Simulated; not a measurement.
# The (100) face of bcc Ta (8-atom slab): surface electronic structure, part 3 of 3

Wanted: the bands by layer, the work function or ionisation potential, and valence spectra of the (100) face of bcc Ta (8-atom slab). Spin–orbit coupling is left out of the bands unless a step names it.

DFT, PBEsol, plane-wave PAW, scalar-relativistic; PAW set soft_1.

So far, work function, upper face (eV): step 2 (relaxing the atoms) 3.87; step 3 (bands by layer) 3.86.

## Step 4: Z+1 stand-in on atom 1

System of this step: Ta31W. The cell holds 32 atoms: 1 W and 31 Ta. Its edges and angles: a = 6.605 Å, b = 6.605 Å, c = 24.559 Å, α = 90.0°, β = 90.0°, γ = 90.0°. It derives from Ta. Regions: L1, 4 atoms (1 W and 3 Ta); L2, 4 atoms (4 Ta); L3, 4 atoms (4 Ta); mid, 8 atoms (8 Ta); rest, 12 atoms (12 Ta). Vacuum lies along c.

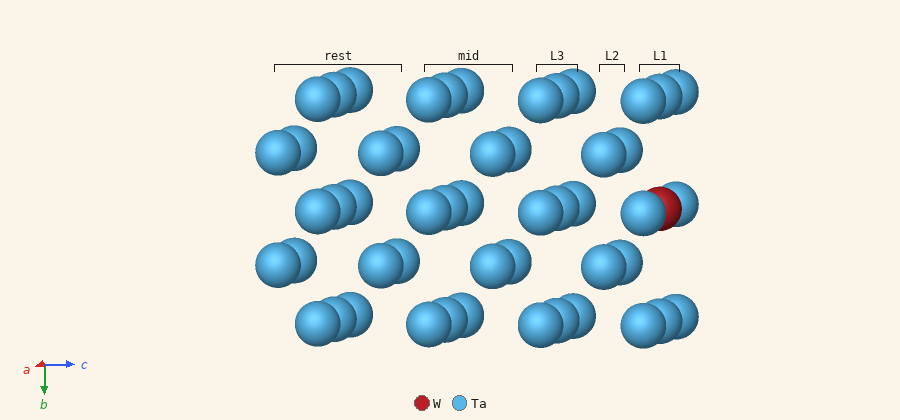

The cell of this step (tungsten red, tantalum blue). Some periodic images of atoms are drawn too.

An atom with a screened core hole acts much like the next element, so total energies with that element on different sites give core-level shifts. The cell is repeated 2×2×1 to part the stand-in from its images.

input.yaml reads:

```yaml
crystal:
  lattice:
    - [6.60512, 0.0, 0.0]
    - [0.0, 6.60512, 0.0]
    - [0.0, 0.0, 24.55896]
  atoms:
    - { symbol: W, position: [0.5, 0.5, 0.7256981381] }
    - { symbol: Ta, position: [0.5, 1.0, 0.7256981381] }
    - { symbol: Ta, position: [1.0, 0.5, 0.7256981381] }
    - { symbol: Ta, position: [1.0, 1.0, 0.7256981381] }
    - { symbol: Ta, position: [0.25, 0.25, 0.6679971872] }
    - { symbol: Ta, position: [0.25, 0.75, 0.6679971872] }
    - { symbol: Ta, position: [0.75, 0.25, 0.6679971872] }
    - { symbol: Ta, position: [0.75, 0.75, 0.6679971872] }
    - { symbol: Ta, position: [0.5, 0.5, 0.6014566311] }
    - { symbol: Ta, position: [0.5, 1.0, 0.6014566311] }
    - { symbol: Ta, position: [1.0, 0.5, 0.6014566311] }
    - { symbol: Ta, position: [1.0, 1.0, 0.6014566311] }
    - { symbol: Ta, position: [0.25, 0.25, 0.533618687] }
    - { symbol: Ta, position: [0.25, 0.75, 0.533618687] }
    - { symbol: Ta, position: [0.75, 0.25, 0.533618687] }
    - { symbol: Ta, position: [0.75, 0.75, 0.533618687] }
    - { symbol: Ta, position: [0.5, 0.5, 0.466381313] }
    - { symbol: Ta, position: [0.5, 1.0, 0.466381313] }
    - { symbol: Ta, position: [1.0, 0.5, 0.466381313] }
    - { symbol: Ta, position: [1.0, 1.0, 0.466381313] }
    - { symbol: Ta, position: [0.25, 0.25, 0.3985433689] }
    - { symbol: Ta, position: [0.25, 0.75, 0.3985433689] }
    - { symbol: Ta, position: [0.75, 0.25, 0.3985433689] }
    - { symbol: Ta, position: [0.75, 0.75, 0.3985433689] }
    - { symbol: Ta, position: [0.5, 0.5, 0.3320028128] }
    - { symbol: Ta, position: [0.5, 1.0, 0.3320028128] }
    - { symbol: Ta, position: [1.0, 0.5, 0.3320028128] }
    - { symbol: Ta, position: [1.0, 1.0, 0.3320028128] }
    - { symbol: Ta, position: [0.25, 0.25, 0.2743018619] }
    - { symbol: Ta, position: [0.25, 0.75, 0.2743018619] }
    - { symbol: Ta, position: [0.75, 0.25, 0.2743018619] }
    - { symbol: Ta, position: [0.75, 0.75, 0.2743018619] }
kpoints:
  mp_grid: { grid: [6, 6, 1] }
scf:
  occupations: { method: fermi_dirac, width: 0.05 }
  n_extra_bands: 10
hamiltonian:
  xc: pbesol
  pseudopotentials: { kind: paw, paw: { folder: soft_1 }, xc_functional: pbe }
output:
  forces: true
  write_potential: true
  volumetric_format: []
efield:
  axis: 3
  dipole_correction: true
```

Started as:

```sh
> dft run input.yaml --threads 8 --pin off --max-ram 22528MiB --backend cpu --events-out ev --progress --plain --runs-dir out
```

Numbers of over 12 decimals in the logs are rounded to 6 here.

The log of the run:

```text
[...]
Crystal: 32 atoms, lattice volume = 1071.449 Å³
Basis set: ecut = 420 eV, 20883 PW (Γ), exchange–correlation on 90×90×360 points (8 copies of the dense FFT grid, shifted against one another)
Bands: 219, of which v1, the nominal top of the filled ones, is band 209 counted from 1 (208 counted from 0)
Symmetry: 8 space group operations
[...]
k-points: 10 of 36
[...]
SCF iter   1: F=—  HF=-314297.272940 eV  |F-HF|=—  |Δ(HF+E_count)|=         —  Δρ=4.94e-2  dr2=3.94e2  ethr=3.10e-3  p=0.000 e·Å  D=4.05e-8 V/Å  ΔV_dip=-0.00 eV  dr2_dipole=1.26e0  V_vac-E_F(+/−)=8.09/8.09 eV  ⟨swp⟩=9.9  Hψ=10947  notcnv=0
efield: sawtooth ramp at fractional position 0.9500 (placed from the atoms, in the widest stretch of the axis that holds none; the zero of the levels goes with the place), width 0.1000; the density the first Hamiltonian is built on has a dipole p = 0.000 e·Å; the dipole correction subtracts the counter field D = 4.05e-8 V/Å, which shifts the + side's vacuum level by -0.00 eV against the − side's; the planar-averaged density in the ramp window peaks in size at 3.6e-5 e/Å³
[...]
SCF iter   2: F=—  HF=-314359.916608 eV  |F-HF|=—  |Δ(HF+E_count)|=    6.26e1  Δρ=1.13e-1  dr2=4.80e3  ethr=3.10e-3  p=0.011 e·Å  D=1.80e-3 V/Å  ΔV_dip=-0.04 eV  dr2_dipole=2.53e0  V_vac-E_F(+/−)=-1.96/-1.91 eV  ⟨swp⟩=20.8  Hψ=24368  notcnv=0  recentre
[...]
SCF iter  14: F=-314271.524087 eV  HF=-314271.524087 eV  |F-HF|=3.55e-9  |Δ(HF+E_count)|=   6.14e-8  Δρ=6.56e-7  dr2=1.20e-8  ethr=2.40e-11  p=-0.015 e·Å  D=-2.45e-3 V/Å  ΔV_dip=0.06 eV  dr2_dipole=5.08e-9  V_vac-E_F(+/−)=3.92/3.86 eV  ⟨swp⟩=26.3  Hψ=31743  notcnv=0
WARN: efield: at this solve's end the planar-averaged density reaches 5.50e-5 e/Å³ inside the ramp window [0.9093, 0.0907] (bound 1e-5 e/Å³); the window's nearer edge stands 4.51 Å from this solve's nearest atom along the axis. Its work functions, free energy, forces, stress, dipole, levels and responses can be off, and this figure does not tell by how much. A short vacuum, a low `basis.ecutwfc` or `basis.ecutrho_ratio` and negative occupations (`scf.occupations.method`) can put density there. See the manual's quickstart, § The vacuum guard
SCF 1 converged in 14 iterations: F = -314271.524087 eV  dr2 = 1.20e-8
[...]
SCF converged after 14 iterations
Free energy (F): -314271.524087 eV
[...]
Internal energy: -314271.256483 eV  (E = F + TS)
E sigma→0 (E₀):  -314271.390285 eV
Entropy (-TS):   -0.267604 eV (-8.363 meV/atom)
Fermi energy:    8.261123 eV
Dipole field:    D = -0.002409 V/Å  (p = -0.014262 e·Å, saw-weighted, corrected)
Work function:   Φ+ = 3.9218 eV   Φ− = 3.8626 eV
Levels:          The Fermi level and band energies are counted from a zero that moves with the ramp; work functions are not
Vacuum region:   at the solve's end the planar-averaged density reaches 5.50e-5 e/Å³ inside the ramp window [0.9093, 0.0907] (bound 1e-5 e/Å³)
[...]
--- Forces (eV/Å), atoms counted from 1 ---
  atom   1  W     -0.00000000    -0.00000000    -1.62161360
  atom   2  Ta    -0.00000000    -0.00000000    -0.12024652
  atom   3  Ta    -0.00000000     0.00000000    -0.12024652
  atom   4  Ta     0.00000000     0.00000000     0.03368630
  atom   5  Ta     0.35249543     0.35249543     0.42061900
  atom   6  Ta     0.35249543    -0.35249543     0.42061900
  atom   7  Ta    -0.35249543     0.35249543     0.42061900
  atom   8  Ta    -0.35249543    -0.35249543     0.42061900
  atom   9  Ta    -0.00000000     0.00000000    -0.13038957
  atom  10  Ta     0.00000000     0.00000000     0.05019909
  atom  11  Ta     0.00000000    -0.00000000     0.05019909
  atom  12  Ta    -0.00000000     0.00000000    -0.12042144
  atom  13  Ta     0.00952399     0.00952399    -0.46929985
  atom  14  Ta     0.00952399    -0.00952399    -0.46929985
  atom  15  Ta    -0.00952399     0.00952399    -0.46929985
  atom  16  Ta    -0.00952399    -0.00952399    -0.46929985
  atom  17  Ta     0.00000000    -0.00000000     0.55456624
  atom  18  Ta     0.00000000     0.00000000     0.52478958
  atom  19  Ta     0.00000000    -0.00000000     0.52478958
  atom  20  Ta     0.00000000    -0.00000000     0.54299737
  atom  21  Ta     0.00477732     0.00477732     0.01509519
  atom  22  Ta     0.00477732    -0.00477732     0.01509519
  atom  23  Ta    -0.00477732     0.00477732     0.01509519
  atom  24  Ta    -0.00477732    -0.00477732     0.01509519
  atom  25  Ta    -0.00000000     0.00000000    -0.04078790
  atom  26  Ta    -0.00000000     0.00000000    -0.04693808
  atom  27  Ta    -0.00000000    -0.00000000    -0.04693808
  atom  28  Ta    -0.00000000     0.00000000    -0.04305160
  atom  29  Ta    -0.00095042    -0.00095042     0.03593037
  atom  30  Ta    -0.00095042     0.00095042     0.03593037
  atom  31  Ta     0.00095042    -0.00095042     0.03593037
  atom  32  Ta     0.00095042     0.00095042     0.03593037
  max |Σ_I F_I| component: 2.72e-5 eV/Å
--- Band table (eV; the first three rows and the last of 10) ---
  k-point 0: bands = [... 205 lower, 8.8557, 8.8557, 8.8733, 8.8733, 8.9271, 8.9271, 8.9540, 8.9833, ... 6 higher]
  k-point 1: bands = [... 205 lower, 8.6382, 8.6522, 8.7023, 8.7178, 8.7863, 8.7945, 8.8409, 8.8541, ... 6 higher]
  k-point 2: bands = [... 205 lower, 8.2181, 8.2199, 8.2487, 8.3117, 8.3258, 8.5087, 8.5473, 8.7133, ... 6 higher]
  k-point 9: bands = [... 205 lower, 7.4973, 7.4973, 7.5046, 7.6934, 7.7162, 7.7338, 7.7338, 7.9490, ... 6 higher]
```

Elapsed: 1.8 min, on 8 threads of Intel Xeon at 2.80GHz (Skylake/Cascade Lake), shared host; peak memory 8 GiB.

This step gave:

```yaml
free_energy: -314271.5241 eV
energy_at_zero_smearing: -314271.3903 eV
smearing_term_ts: 0.2676 eV
fermi_energy: 8.261 eV
symmetry_operations: 8
```

## Step 5: Z+1 stand-in on atom 5

System of this step: Ta31W. The cell holds 32 atoms: 31 Ta and 1 W. Cell: a = 6.605 Å, b = 6.605 Å, c = 24.559 Å, α = 90.0°, β = 90.0°, γ = 90.0°. It derives from Ta. Regions: L1, 4 atoms (4 Ta); L2, 4 atoms (1 W and 3 Ta); L3, 4 atoms (4 Ta); mid, 8 atoms (8 Ta); rest, 12 atoms (12 Ta). Vacuum lies along c.

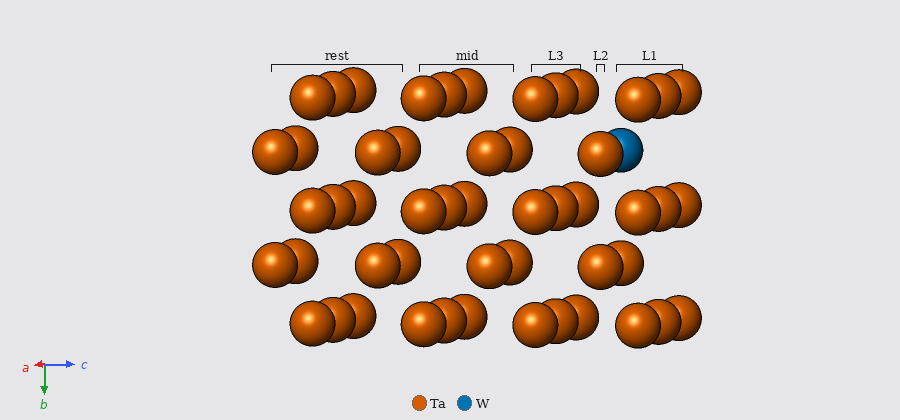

The cell of this step (tantalum orange, tungsten blue). Some periodic images of atoms are drawn too.

The same swap on atom 5.

input.yaml, as its differences from that of step 4:

```diff
@@ -6,3 +6,3 @@
   atoms:
-    - { symbol: W, position: [0.5, 0.5, 0.7256981381] }
+    - { symbol: Ta, position: [0.5, 0.5, 0.7256981381] }
     - { symbol: Ta, position: [0.5, 1.0, 0.7256981381] }
@@ -10,3 +10,3 @@
     - { symbol: Ta, position: [1.0, 1.0, 0.7256981381] }
-    - { symbol: Ta, position: [0.25, 0.25, 0.6679971872] }
+    - { symbol: W, position: [0.25, 0.25, 0.6679971872] }
     - { symbol: Ta, position: [0.25, 0.75, 0.6679971872] }
```

The log of the run:

```text
[...]
Crystal: 32 atoms, lattice volume = 1071.449 Å³
Basis set: ecut = 420 eV, 20883 PW (Γ), exchange–correlation on 90×90×360 points (8 copies of the dense FFT grid, shifted against one another)
Bands: 219, of which v1, the nominal top of the filled ones, is band 209 counted from 1 (208 counted from 0)
Symmetry: 8 space group operations
[...]
k-point 0: bands = [... 205 lower, 8.7984, 8.7984, 8.9073, 8.9073, 8.9400, 8.9717, 8.9717, 8.9766, ... 6 higher]
  k-point 1: bands = [... 205 lower, 8.5966, 8.6417, 8.7186, 8.7294, 8.8104, 8.8210, 8.8619, 8.8727, ... 6 higher]
  k-point 2: bands = [... 205 lower, 8.2340, 8.2365, 8.2679, 8.3271, 8.3384, 8.5370, 8.5650, 8.7424, ... 6 higher]
  k-point 9: bands = [... 205 lower, 7.5106, 7.5210, 7.5229, 7.7248, 7.7261, 7.7464, 7.7464, 8.0240, ... 6 higher]
[key lines of the parts left out:]
SCF converged after 13 iterations
Free energy (F): -314272.330638 eV
Fermi energy:    8.277782 eV
Dipole field:    D = -0.000360 V/Å  (p = -0.002134 e·Å, saw-weighted, corrected)
Work function:   Φ+ = 3.8717 eV   Φ− = 3.8629 eV
```

The job ended after 1.8 min (8 threads; peak memory 8.1 GiB).

Numbers from this step:

```
free energy             : -314272.3306 eV
energy at zero smearing : -314272.1978 eV
smearing term TS        : 0.2656 eV
Fermi energy            : 8.278 eV
```

## Step 6: Z+1 stand-in on atom 9

System of this step: Ta31W. The cell holds 32 atoms: 31 Ta and 1 W. Its edges and angles: a = 6.605 Å, b = 6.605 Å, c = 24.559 Å, α = 90.0°, β = 90.0°, γ = 90.0°. It derives from Ta. Regions: L1, 4 atoms (4 Ta); L2, 4 atoms (4 Ta); L3, 4 atoms (1 W and 3 Ta); mid, 8 atoms (8 Ta); rest, 12 atoms (12 Ta). Vacuum lies along c.

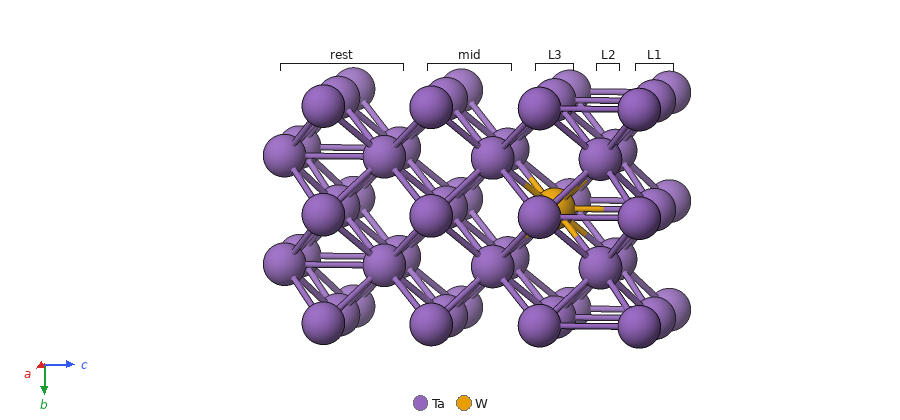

The cell of this step (tantalum purple, tungsten orange). Some periodic images of atoms are drawn too.

The same swap on atom 9.

input.yaml, as its differences from that of step 5:

```diff
@@ -10,3 +10,3 @@
     - { symbol: Ta, position: [1.0, 1.0, 0.7256981381] }
-    - { symbol: W, position: [0.25, 0.25, 0.6679971872] }
+    - { symbol: Ta, position: [0.25, 0.25, 0.6679971872] }
     - { symbol: Ta, position: [0.25, 0.75, 0.6679971872] }
@@ -14,3 +14,3 @@
     - { symbol: Ta, position: [0.75, 0.75, 0.6679971872] }
-    - { symbol: Ta, position: [0.5, 0.5, 0.6014566311] }
+    - { symbol: W, position: [0.5, 0.5, 0.6014566311] }
     - { symbol: Ta, position: [0.5, 1.0, 0.6014566311] }
```

The log of the run:

```text
[...]
Crystal: 32 atoms, lattice volume = 1071.449 Å³
Basis set: ecut = 420 eV, 20883 PW (Γ), exchange–correlation on 90×90×360 points (8 copies of the dense FFT grid, shifted against one another)
Bands: 219, of which v1, the nominal top of the filled ones, is band 209 counted from 1 (208 counted from 0)
Symmetry: 8 space group operations
[...]
k-point 0: bands = [... 205 lower, 8.7327, 8.7649, 8.9121, 8.9121, 8.9677, 8.9703, 8.9810, 8.9810, ... 6 higher]
  k-point 1: bands = [... 205 lower, 8.6095, 8.6153, 8.7278, 8.7445, 8.7952, 8.7992, 8.8417, 8.8816, ... 6 higher]
  k-point 2: bands = [... 205 lower, 8.2363, 8.2364, 8.3000, 8.3275, 8.3288, 8.5239, 8.5701, 8.7551, ... 6 higher]
  k-point 9: bands = [... 205 lower, 7.4813, 7.5219, 7.5250, 7.6781, 7.7522, 7.7632, 7.7632, 7.9930, ... 6 higher]
[key lines of the parts left out:]
SCF converged after 13 iterations
Free energy (F): -314272.187585 eV
Fermi energy:    8.280401 eV
Dipole field:    D = 0.001079 V/Å  (p = 0.006388 e·Å, saw-weighted, corrected)
Work function:   Φ+ = 3.8394 eV   Φ− = 3.8659 eV
```

The job ended after 2 min (8 threads; peak memory 8 GiB).

Numbers from this step:

- free energy: -314272.1876 eV
- energy at zero smearing: -314272.0588 eV
- smearing term TS: 0.2576 eV
- Fermi energy: 8.280 eV

## Step 7: Z+1 stand-in on atom 13

System of this step: Ta31W. The cell holds 32 atoms: 31 Ta and 1 W. Its edges and angles: a = 6.605 Å, b = 6.605 Å, c = 24.559 Å, α = 90.0°, β = 90.0°, γ = 90.0°. It derives from Ta. Regions: L1, 4 atoms (4 Ta); L2, 4 atoms (4 Ta); L3, 4 atoms (4 Ta); mid, 8 atoms (1 W and 7 Ta); rest, 12 atoms (12 Ta). Vacuum lies along c.

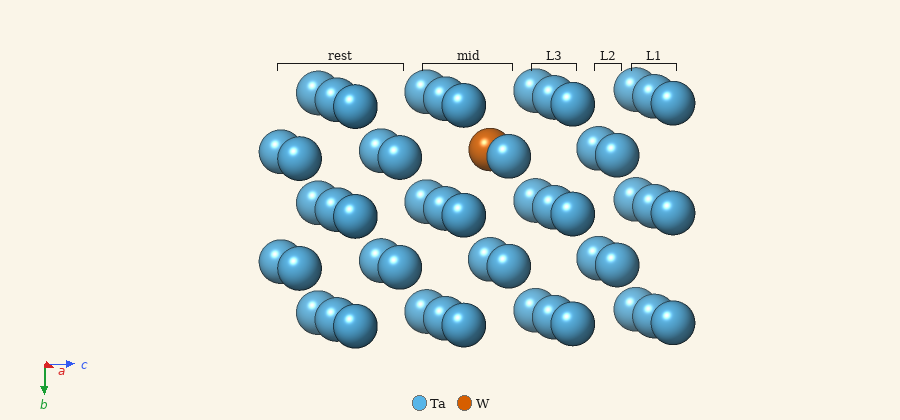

The cell of this step (tantalum blue, tungsten orange). Some periodic images of atoms are drawn too.

The same swap on atom 13.

input.yaml, as its differences from that of step 6:

```diff
@@ -14,3 +14,3 @@
     - { symbol: Ta, position: [0.75, 0.75, 0.6679971872] }
-    - { symbol: W, position: [0.5, 0.5, 0.6014566311] }
+    - { symbol: Ta, position: [0.5, 0.5, 0.6014566311] }
     - { symbol: Ta, position: [0.5, 1.0, 0.6014566311] }
@@ -18,3 +18,3 @@
     - { symbol: Ta, position: [1.0, 1.0, 0.6014566311] }
-    - { symbol: Ta, position: [0.25, 0.25, 0.533618687] }
+    - { symbol: W, position: [0.25, 0.25, 0.533618687] }
     - { symbol: Ta, position: [0.25, 0.75, 0.533618687] }
```

The log of the run:

```text
[...]
Crystal: 32 atoms, lattice volume = 1071.449 Å³
Basis set: ecut = 420 eV, 20883 PW (Γ), exchange–correlation on 90×90×360 points (8 copies of the dense FFT grid, shifted against one another)
Bands: 219, of which v1, the nominal top of the filled ones, is band 209 counted from 1 (208 counted from 0)
Symmetry: 8 space group operations
[...]
k-point 0: bands = [... 205 lower, 8.7898, 8.7898, 8.9024, 8.9024, 8.9493, 8.9741, 8.9741, 8.9942, ... 6 higher]
  k-point 1: bands = [... 205 lower, 8.6484, 8.6498, 8.7035, 8.7261, 8.7823, 8.7887, 8.7995, 8.8665, ... 6 higher]
  k-point 2: bands = [... 205 lower, 8.2204, 8.2295, 8.2679, 8.3141, 8.3485, 8.5370, 8.5803, 8.7123, ... 6 higher]
  k-point 9: bands = [... 205 lower, 7.4829, 7.5111, 7.5163, 7.7159, 7.7539, 7.7539, 7.7583, 7.9889, ... 6 higher]
[key lines of the parts left out:]
SCF converged after 13 iterations
Free energy (F): -314272.345430 eV
Fermi energy:    8.272796 eV
Dipole field:    D = 0.000218 V/Å  (p = 0.001293 e·Å, saw-weighted, corrected)
Work function:   Φ+ = 3.8577 eV   Φ− = 3.8630 eV
```

Elapsed: 1.7 min, on 8 threads; peak memory 7.9 GiB.

This step gave:

* free energy: -314272.3454 eV
* energy at zero smearing: -314272.2240 eV
* smearing term TS: 0.2429 eV
* Fermi energy: 8.273 eV

## Step 8: Shifts from the Z+1 runs

An atom with a screened core hole acts like the next element, so the difference of two such total energies is the shift between the two sites; positive is more bound. Shifts count from the last listed atom of each element.

| atom | region | replaced by | shell meant | free energy (eV) | shift (eV) |
| --- | --- | --- | --- | --- | --- |
| Ta1 | layer 1 | W | 4f | -314271.524 | +0.82 |
| Ta5 | layer 2 | W | 4f | -314272.331 | +0.01 |
| Ta9 | layer 3 | W | 4f | -314272.188 | +0.16 |
| Ta13 | middle | W | 4f | -314272.345 | +0.00 |

The stand-in's nearest image is 6.6 Å away. The method gives no absolute levels and the same shift for every shell of an atom.

## Step 9: What came out

```yaml
work_function: 3.86 eV
states_held_at_the_top: 0.02 eV at Γ (49 % on each face); 0.05 eV at Γ (48 % on each face); 0.51 eV at Γ (41 % on each face)
ta_5d_centre_of_the_filled_part_above_minus_10_ev_from_the_plotted_curve_middle: -1.72 eV
ta_5d_centre_of_the_filled_part_above_minus_10_ev_from_the_plotted_curve_layer_1: -1.74 eV
ta_5d_centre_of_the_filled_part_above_minus_10_ev_from_the_plotted_curve_layer_3: -1.92 eV
ta_core_shifts_among_the_listed_atoms_from_the_last_listed_one: +0.00 to +0.82 eV
```

In words: The Fermi level of the (100) face of bcc Ta (8-atom slab) lies 3.86 eV below the vacuum. 3 levels of weight over 0.3 between −3.0 and 2.1 eV at the labelled points keep to the outer layers (over 36 % in the top region, under 6 % in the middle), as surface states do (in so thin a slab a quantum-well level with a node in the middle can look the same); of these the nearest to the zero is at 0.02 eV (Γ). Core shifts by the Z+1 route: Ta +0.00 to +0.82 eV. Among the sites run, the most bound Ta 4f level is that of Ta1 (layer 1), bonded to 9 Ta; the least bound, 0.82 eV shallower, that of Ta13 (middle), bonded to 14 Ta. At 21.2 eV the valence spectrum has its highest listed peaks within 9.15 eV at 0.9 eV (Ta 5d), 1.6 eV (Ta 5d) and 3.0 eV (Ta 5d). At 1486.7 eV the valence spectrum has its highest listed peaks within 9.15 eV at 0.5 eV (Ta 5d), 0.9 eV (Ta 5d), 1.6 eV (Ta 5d) and 3.0 eV (Ta 5d). The shell named is the one with most of the intensity, cross sections included, not always the one with most states there. In the main run, from 1486.7 eV towards hard X-rays the Ta 6s share grows by 11 points, as its cross section falls more slowly with photon energy than those of the shells it gains on. Small or evenly spaced maxima in the DOS and spectra can be ripples of the k-mesh or the slab's few quantum-well levels. Spin–orbit coupling is left out, which matters for the heavy atoms here. The slab's own atoms span 11.1 Å, so bulk bands appear as a few quantum-well levels, and states of the two faces can mix. The program warns of density or levels in the vacuum in some of these runs, so vacuum levels and energy differences can be a little off.

[Logs are printed without paths, hosts, clocks, repeated set-up lines and the standing remarks that a program may print on its own settings, such as how far it seeks lower states.]

[Hosts, paths, dates, database ids (printed as entryN), source tags and the programs' standing remarks are cut or masked in the printed files.]

[Maps of the electrostatic potential energy from the program leave out the sawtooth potential of an applied field or a dipole correction, so their vacuum need not be flat; work functions include it.]
